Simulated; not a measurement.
## Field-gradient calculation of NiGe (part 1 of 2)

System: NiGe (8 atoms in the cell).
Method: DFT, PBE, plane waves, PAW, spin-polarised.

The structure derives from an entry of the Crystallography Open Database. Figures and captions count atoms from 1; the log counts them from 0 in places.

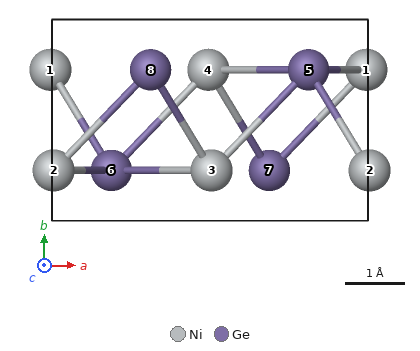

Fig. 1: The structure (ball-and-stick view of the cell of the calculation, along the c axis; atoms are numbered from 1 in the order of the input).

**Input file**
```yaml
crystal:
  lattice:
    - [5.381, 0.0, 0.0]
    - [0.0, 3.428, 0.0]
    - [0.0, 0.0, 5.811]
  atoms:
    - { symbol: Ni, position: [0.995, 0.75, 0.19], spin: 1.5 }
    - { symbol: Ni, position: [0.005, 0.25, 0.81], spin: 1.5 }
    - { symbol: Ni, position: [0.505, 0.25, 0.69], spin: 1.5 }
    - { symbol: Ni, position: [0.495, 0.75, 0.31], spin: 1.5 }
    - { symbol: Ge, position: [0.812, 0.75, 0.583] }
    - { symbol: Ge, position: [0.188, 0.25, 0.417] }
    - { symbol: Ge, position: [0.688, 0.25, 0.083] }
    - { symbol: Ge, position: [0.312, 0.75, 0.917] }
magnetization:
  spin_polarized: true
kpoints:
  mp_grid: { grid: [9, 14, 8] }
scf:
  occupations: { method: fermi_dirac, width: 0.05 }
  eigensolver: { kind: davidson }
hamiltonian:
  xc: pbe
  pseudopotentials: { kind: paw }
output:
  forces: true
  stress: true
  populations: true
  efg:
    quadrupole_moments_barn: { Ni: 0.162, Ge: -0.196 }
    contact_densities: true
  write_density: true
  write_potential: true
  elf: true
  volumetric_format: npy
basis:
  ecutrho_ratio: 12
  precision: f64
```

Run on 1 thread of Intel Xeon (Sapphire Rapids), 64 GiB of memory available, shared host.

Run as:
```bash
dft run input.yaml --threads 1 --pin off --max-ram 3072MiB --backend cpu --events-out ev --progress --plain --runs-dir out
```

**What the program printed**
```
Engine: dft, x86_64-unknown-linux-gnu
Pseudopotentials: kind: paw
Pseudopotential: Ni, paw, valence charge 18, recommended cutoff 420 eV (normal), Ni.paw
Pseudopotential: Ge, paw, valence charge 14, recommended cutoff 420 eV (normal), Ge.paw
Functional definition: PBE
  parameter kappa = 0.804
  parameter beta = 0.06672455060314922
  exchange = pbe_x(kappa = kappa, mu = beta*pi^2/3)
  correlation = pbe_c(beta = beta)
Crystal: 8 atoms, lattice volume = 107.190 Å³
Basis set: ecut = 420 eV, 2113 PW (Γ), exchange–correlation on 128×80×144 points (8 copies of the dense FFT grid, shifted against one another)
Bands: 81, of which v1, the nominal top of the filled ones, is band 64 counted from 1 (63 counted from 0)
Symmetry: 8 space group operations
Space group: Pnma (ITA 62), of the structure as read, at distance tolerance 4.8e-5 Å
Magnetic group: BNS 62.441 (UNI 539), of the structure as read, at distance tolerance 4.8e-5 Å
k-points: 200 of 1008
Non-local potential: Ni, projectors of the file, l = 0: 3, l = 1: 2, l = 2: 3, l = 3: 1
Non-local potential: Ge, projectors of the file, l = 0: 2, l = 1: 2, l = 2: 3, l = 3: 1
PAW form: soft (Blöchl's): semilocal exchange-correlation on the pseudo side does not see the compensation charge
PAW one-centre angular grid: Ni, 590 points (default); XC on 64 Gauss nodes
PAW one-centre angular grid: Ge, 590 points (default); XC on 64 Gauss nodes
Initial density: superposition of atomic densities (chi_scale 0.1, normalization cell)
Starting moments: Σ|m| = 6 μB on 4 of 8 sites
Initial wavefunctions: pseudopotential atomic-orbital guess
Functional: x = pbe(κ = 0.804, μ = 0.2195149727645171), c = pbe(β = 0.06672455060314922)
iter 1 solved again at ethr=9.66e-4 eV; its pass at ethr=1.00e-1 eV (dr2=1.24e0 eV) is discarded
SCF iter   1: F=—  HF=-40535.870176 eV  |F-HF|=—  |Δ(HF+E_count)|=         —  Δρ=1.29e-1 (↑1.29e-1 ↓1.14e-1)  dr2=1.16e0  dr2_m=1.41e1  M=0.432 μB ∫|m|=0.856 μB  β_m=0.30  ethr=9.66e-4  ⟨swp⟩=5.2  Hψ=168179  notcnv=0
Mixer restart at iter 1: flushing history
preconditioner: auto → Kerker (q_TF=auto, 2.810 Å⁻¹)  [metal: Δε(μ)=0.004 eV  Ē_g=17.448 eV  σ=0.050 eV  W_gap=0.02  n_scr=38 (ndim 8)  ℏωp=35.1 eV  f_vac=0.000  D(μ)=3.12/eV (n_scr^D=20)]
spin=Collinear: Kerker preconditioning applied to the charge; magnetization (m = ρ↑ − ρ↓) channel mixes plain (no charge-response kernel on spin).
SCF iter   2: F=—  HF=-40536.714688 eV  |F-HF|=—  |Δ(HF+E_count)|=   8.45e-1  Δρ=1.06e-1 (↑7.57e-2 ↓1.06e-1)  dr2=1.91e0  dr2_m=7.89e0  M=0.260 μB ∫|m|=0.617 μB  β_m=0.65  ethr=9.08e-4  ⟨swp⟩=2.5  Hψ=65568  notcnv=0  defer=6
SCF iter   3: F=—  HF=-40543.266379 eV  |F-HF|=—  |Δ(HF+E_count)|=    6.55e0  Δρ=6.04e-2 (↑6.04e-2 ↓2.80e-2)  dr2=3.55e0  dr2_m=3.01e-1  M=0.043 μB ∫|m|=0.176 μB  β_m=0.56  ethr=9.08e-4  ⟨swp⟩=4.7  Hψ=103027  notcnv=0  defer=13
SCF iter   4: F=—  HF=-40541.436932 eV  |F-HF|=—  |Δ(HF+E_count)|=    1.83e0  Δρ=1.59e-2 (↑1.59e-2 ↓1.41e-2)  dr2=1.16e0  dr2_m=1.69e-3  M=-0.005 μB ∫|m|=0.045 μB  β_m=0.64  ethr=9.08e-4  ⟨swp⟩=3.9  Hψ=90689  notcnv=0  defer=2
iter 5 solved again at ethr=2.92e-5 eV; its pass at ethr=9.04e-4 eV (dr2=3.74e-2 eV) is discarded
SCF iter   5: F=—  HF=-40541.223338 eV  |F-HF|=—  |Δ(HF+E_count)|=   2.14e-1  Δρ=4.26e-3 (↑4.26e-3 ↓2.53e-3)  dr2=3.56e-2  dr2_m=2.98e-3  M=0.004 μB ∫|m|=0.023 μB  β_m=0.71  ethr=2.92e-5  ⟨swp⟩=4.0  Hψ=142692  notcnv=0  defer=40
SCF iter   6: F=—  HF=-40541.226479 eV  |F-HF|=—  |Δ(HF+E_count)|=   3.14e-3  Δρ=5.05e-3 (↑5.05e-3 ↓4.26e-3)  dr2=4.76e-2  dr2_m=1.70e-4  M=0.001 μB ∫|m|=0.007 μB  β_m=0.86  ethr=2.78e-5  ⟨swp⟩=3.4  Hψ=80366  notcnv=0  defer=30
SCF iter   7: F=—  HF=-40541.228529 eV  |F-HF|=—  |Δ(HF+E_count)|=   2.05e-3  Δρ=1.25e-3 (↑6.40e-4 ↓1.25e-3)  dr2=2.39e-3  dr2_m=1.93e-4  M=-0.001 μB ∫|m|=0.002 μB  β_m=0.78  ethr=2.78e-5  ⟨swp⟩=3.0  Hψ=78454  notcnv=0
SCF iter   8: F=—  HF=-40541.228338 eV  |F-HF|=—  |Δ(HF+E_count)|=   1.91e-4  Δρ=3.52e-4 (↑3.52e-4 ↓3.34e-4)  dr2=4.11e-4  dr2_m=1.11e-6  M=-0.000 μB ∫|m|=0.000 μB  β_m=0.89  ethr=1.87e-6  ⟨swp⟩=3.9  Hψ=80398  notcnv=0
SCF iter   9: F=—  HF=-40541.228371 eV  |F-HF|=—  |Δ(HF+E_count)|=   3.34e-5  Δρ=1.36e-4 (↑9.35e-5 ↓1.36e-4)  dr2=4.94e-5  dr2_m=6.89e-7  M=-0.000 μB ∫|m|=0.000 μB  β_m=0.94  ethr=3.21e-7  ⟨swp⟩=3.0  Hψ=59688  notcnv=0
SCF iter  10: F=—  HF=-40541.228375 eV  |F-HF|=—  |Δ(HF+E_count)|=   3.72e-6  Δρ=4.68e-5 (↑4.68e-5 ↓4.66e-5)  dr2=5.89e-6  dr2_m=2.91e-10  M=-0.000 μB ∫|m|=0.000 μB  β_m=0.96  ethr=3.86e-8  ⟨swp⟩=3.3  Hψ=72297  notcnv=0
SCF iter  11: F=—  HF=-40541.228374 eV  |F-HF|=—  |Δ(HF+E_count)|=   6.42e-7  Δρ=8.63e-6 (↑8.21e-6 ↓8.63e-6)  dr2=2.15e-7  dr2_m=7.91e-11  M=0.000 μB ∫|m|=0.000 μB  β_m=0.98  ethr=4.60e-9  ⟨swp⟩=3.0  Hψ=64967  notcnv=0
SCF iter  12: F=—  HF=-40541.228374 eV  |F-HF|=—  |Δ(HF+E_count)|=   3.46e-8  Δρ=2.76e-6 (↑2.64e-6 ↓2.76e-6)  dr2=2.48e-8  dr2_m=6.05e-12  M=0.000 μB ∫|m|=0.000 μB  β_m=0.99  ethr=1.68e-10  ⟨swp⟩=3.4  Hψ=78006  notcnv=0
SCF iter  13: F=-40541.228374 eV  HF=-40541.228374 eV  |F-HF|=6.15e-9  |Δ(HF+E_count)|=    0.00e0  Δρ=1.41e-6 (↑1.41e-6 ↓1.38e-6)  dr2=5.61e-9  dr2_m=1.93e-13  M=-0.000 μB ∫|m|=0.000 μB  ethr=1.94e-11  ⟨swp⟩=2.6  Hψ=58720  notcnv=0
SCF 1 converged in 13 iterations: F = -40541.228374 eV  dr2 = 5.61e-9
  Residual-converged pass: ⟨swp⟩=5.0  Hψ=125850  notcnv=0  max |occ|·‖R‖ = 9.0e-9 eV (tolerance 1.0e-8 eV)  dr2=5.02e-9  dr2_m=2.04e-13  dr2_onsite=1.67e-9  max |Δocc| = 1.5e-9
  greatest PAW one-centre occupation: 1.001 electrons in one spin orbital (limit 2), on the Ni atom at site 3 (counted from 0), in its partial waves of l = 1
```

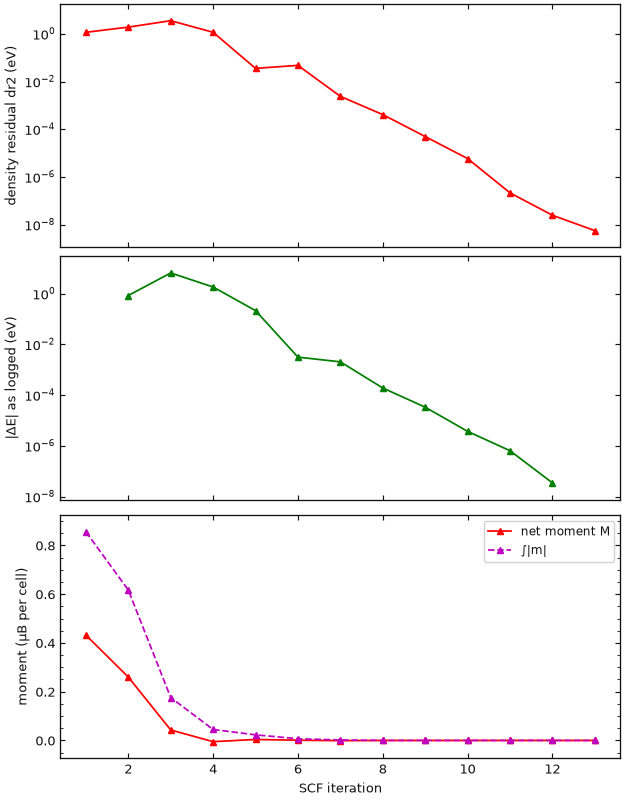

Fig. 2: Convergence of the self-consistent field: density residual dr2, size of the energy change and magnetic moment against the SCF iteration. The residual falls almost steadily, with no more than small rises. The net moment goes from 0.4 to 0.0 μB per cell, and ∫|m| falls to zero.

```
the search or the solves at the SCF's close seem to have found levels that the self-consistency loop had missed (the run counts 1). By its estimate they hold under 1e-12 electrons; where the run keeps them, the occupations were computed again with them
WARN: the starting moments were not kept: the SCF closed with an absolute magnetisation of 8.9e-7 μB, where they sum to 6 μB in size (4 sites). That is at most 0.1 of that sum. Measured as dr2_m measures the in/out step, that magnetisation stands 1.5e-13 eV from none, at or under the dr2_threshold of 1.0e-7 eV: it is no larger than a step whose dr2_m would equal this threshold. The system may hold no moment; this SCF shows only that its start led to no more than that. To try another start: raise the starting moments (crystal.atoms[].spin, magnetization.per_species, magnetization.initial_magnetization, or on a non-collinear deck that types none of these the spinor_matrix: blocks that start its atoms; where the total moment is fixed, keep their sum and leave initial_magnetization as it is; typed ones take the place of any that the run laid by itself, positive ones on a crystal's lanthanoids without a Hubbard term where scf.initial_density.shell_occupations: [] is typed) or, if the notice of its spin-set hold's release reads "site moments contracting" or "site moments show no strong build", lengthen the hold (scf.mixing.spin_hold: { on: { confirm: 4 } }). Each may lead to a state that holds a moment. A second SCF, from the converged charge density, with the starting moments and any scf.initial_density.shell_occupations laid on it anew, would have followed, and was not run: the deck does not ask for one (magnetization.retry_lost_moments is false, the default). To let it run, set magnetization.retry_lost_moments: true and run the deck again, where that key's refused combinations let it; where memory then withholds it, that run's warning says so.
SCF converged after 13 iterations
Magnetization: -0.0000 μB (64.0000 up, 64.0000 down)
Absolute magnetization: 0.0000 μB (∫|ρ↑−ρ↓|, with the PAW one-centre terms)
Spin contamination: 0.0000 ħ² per cell (⟨S²⟩ above its minimum at these occupations)
Per-site moments (μB) at R_I (Å): [(-9.852066236581768e-8, 0.9608992184389613), (-9.852066249660249e-8, 0.9608992184389614), (-9.852066248267002e-8, 0.9608992184389611), (-9.85206622944611e-8, 0.9608992184389613), (1.5534028400847603e-8, 0.9608992184389613), (1.553402822128446e-8, 0.9608992184389611), (1.5534028305586867e-8, 0.9608992184389614), (1.5534028334109735e-8, 0.9608992184389613)]
Free energy (F): -40541.228374 eV
Harris-Foulkes:  -40541.228374 eV  (|F-HF|=6.15e-9)
Internal energy: -40541.210944 eV  (E = F + TS)
E sigma→0 (E₀):  -40541.219659 eV
Entropy (-TS):   -0.017430 eV (-2.179 meV/atom)
Fermi energy:    15.541295 eV
--- Per-component energies (eV) ---
  E_band       = -1568.405138
  E_kinetic    = 1589.566069
  E_local      = -23414.900437  (includes V_loc(G=0)·N_el)
  E_nonlocal   = 4225.623340
  E_hartree    = 10053.427049
  E_xc         = -646.220730
  E_vxc        = -702.518214  (∫ρ·V_xc dr)
  E_paw        = -14609.546211  (= ΣΔE_a)
  E_vpaw       = -3373.017844  (= ΣTr[D̂ρ^β])
  E_aug_tail   = 0.000059  (compensation charges beyond the density's cutoff)
  E_ewald      = -17739.160084
  E_smearing   = -0.017430  (= −TS)
  E_closure    = 0.000000  (closes the sum)
  Σ components = -40541.228374   (vs F -40541.228374, Δ=0.00e0)
--- Forces (eV/Å), atoms counted from 1 ---
  atom   1  Ni    -0.08069133     0.00000000    -0.03939606
  atom   2  Ni     0.08069133     0.00000000     0.03939606
  atom   3  Ni     0.08069133     0.00000000    -0.03939606
  atom   4  Ni    -0.08069133     0.00000000     0.03939606
  atom   5  Ge    -0.04533997     0.00000000     0.13813381
  atom   6  Ge     0.04533997     0.00000000    -0.13813381
  atom   7  Ge     0.04533997     0.00000000     0.13813381
  atom   8  Ge    -0.04533997     0.00000000    -0.13813381
  max |Σ_I F_I| component: 6.94e-18 eV/Å
--- Stress (GPa, compression-positive) ---
        3.740838       0.000000       0.000000
        0.000000       3.237973       0.000000
        0.000000       0.000000       3.843650
  P = ⅓ Tr σ = 3.6075 GPa (36.075 kbar)
--- PAW observables at the nuclei: V_zz in 10²¹ V/m², potentials from the cell's mean, atoms counted from 1 ---
  atom   1  Ni V_zz =    +0.705837   η = 0.9721   by run symmetry: allowed   C_q = +2.7649 MHz
            electrostatic potential = -3574.069534 V   contact ρ = 130401.540016 e/Å³   contact ρ_s (e/Å³): all electrons +0.000000, valence -0.000000
  atom   2  Ni V_zz =    +0.705837   η = 0.9721   by run symmetry: allowed   C_q = +2.7649 MHz
            electrostatic potential = -3574.069534 V   contact ρ = 130401.540016 e/Å³   contact ρ_s (e/Å³): all electrons +0.000000, valence -0.000000
  atom   3  Ni V_zz =    +0.705837   η = 0.9721   by run symmetry: allowed   C_q = +2.7649 MHz
            electrostatic potential = -3574.069534 V   contact ρ = 130401.540016 e/Å³   contact ρ_s (e/Å³): all electrons +0.000000, valence -0.000000
  atom   4  Ni V_zz =    +0.705837   η = 0.9721   by run symmetry: allowed   C_q = +2.7649 MHz
            electrostatic potential = -3574.069534 V   contact ρ = 130401.540016 e/Å³   contact ρ_s (e/Å³): all electrons +0.000000, valence -0.000000
  atom   5  Ge V_zz =    -6.021030   η = 0.7392   by run symmetry: allowed   C_q = +28.5352 MHz
            electrostatic potential = -4328.416907 V   contact ρ = 210254.610866 e/Å³   contact ρ_s (e/Å³): all electrons -0.000000, valence -0.000000
  atom   6  Ge V_zz =    -6.021030   η = 0.7392   by run symmetry: allowed   C_q = +28.5352 MHz
            electrostatic potential = -4328.416907 V   contact ρ = 210254.610866 e/Å³   contact ρ_s (e/Å³): all electrons -0.000000, valence -0.000000
  atom   7  Ge V_zz =    -6.021030   η = 0.7392   by run symmetry: allowed   C_q = +28.5352 MHz
            electrostatic potential = -4328.416907 V   contact ρ = 210254.610866 e/Å³   contact ρ_s (e/Å³): all electrons -0.000000, valence -0.000000
  atom   8  Ge V_zz =    -6.021030   η = 0.7392   by run symmetry: allowed   C_q = +28.5352 MHz
            electrostatic potential = -4328.416907 V   contact ρ = 210254.610866 e/Å³   contact ρ_s (e/Å³): all electrons -0.000000, valence -0.000000
--- Band table (eV; the first three rows and the last of 400) ---
  k-point 0 ↑: bands = ["-88.0114", "-88.0092", "-88.0090", "-88.0068", "-48.4627", "-48.4599", "-48.4484", "-48.4420", "-48.4310", "-48.4293", "-48.4027", "-48.4013", "-48.4007", "-48.3982", "-48.3911", "-48.3880", "-9.1776", "-9.1663", "-9.1551", "-9.1537", "-9.1301", "-9.1151", "-9.1135", "-9.1103", "-9.1012", "-9.0995", "-9.0964", "-9.0872", "-9.0833", "-9.0828", "-9.0758", "-9.0702", "-9.0695", "-9.0634", "-9.0616", "-9.0612", "2.5205", "5.6185", "6.8997", "7.0195", "9.2222", "9.6932", "11.6581", "11.8804", "12.0547", "12.0928", "12.1499", "12.3802", "12.3927", "12.8412", "12.8675", "13.0794", "13.1594", "13.4014", "13.5766", "13.5884", "13.6750", "13.7282", "13.7988", "13.7989", "13.8414", "14.4466", "14.6491", "14.7902", "16.1562", "16.2742", "19.5523", "19.7057", "19.9794", "20.2476", "20.3369", "21.3747", "22.2211", "22.3163", "22.5885", "23.0860", "24.7481", "24.9029", "24.9501", "25.6124", "25.9453"]
  k-point 1 ↑: bands = ["-88.0114", "-88.0095", "-88.0086", "-88.0068", "-48.4626", "-48.4600", "-48.4482", "-48.4423", "-48.4309", "-48.4293", "-48.4026", "-48.4012", "-48.4008", "-48.3984", "-48.3909", "-48.3881", "-9.1771", "-9.1667", "-9.1548", "-9.1536", "-9.1299", "-9.1166", "-9.1125", "-9.1093", "-9.1016", "-9.0991", "-9.0965", "-9.0866", "-9.0843", "-9.0823", "-9.0752", "-9.0711", "-9.0705", "-9.0630", "-9.0618", "-9.0612", "2.5868", "5.3051", "7.0520", "7.1069", "9.1151", "9.9890", "11.3966", "11.8769", "12.0223", "12.0759", "12.1656", "12.4077", "12.4375", "12.8602", "12.8646", "13.0497", "13.1807", "13.4254", "13.5558", "13.5875", "13.6428", "13.6987", "13.7000", "13.8371", "13.9508", "14.3675", "14.6591", "15.0164", "16.3350", "16.3977", "18.9599", "19.7183", "20.0223", "20.0796", "20.2009", "21.3776", "22.2341", "22.4161", "22.8553", "23.1333", "24.7050", "24.9550", "25.1002", "25.4899", "26.3997"]
```

The run behind this (8 atoms in its input) needed 6.7 min of wall time on one thread of Intel Xeon Platinum 8488C (Sapphire Rapids). The machine was shared, so the time is rough. The program was a development build.
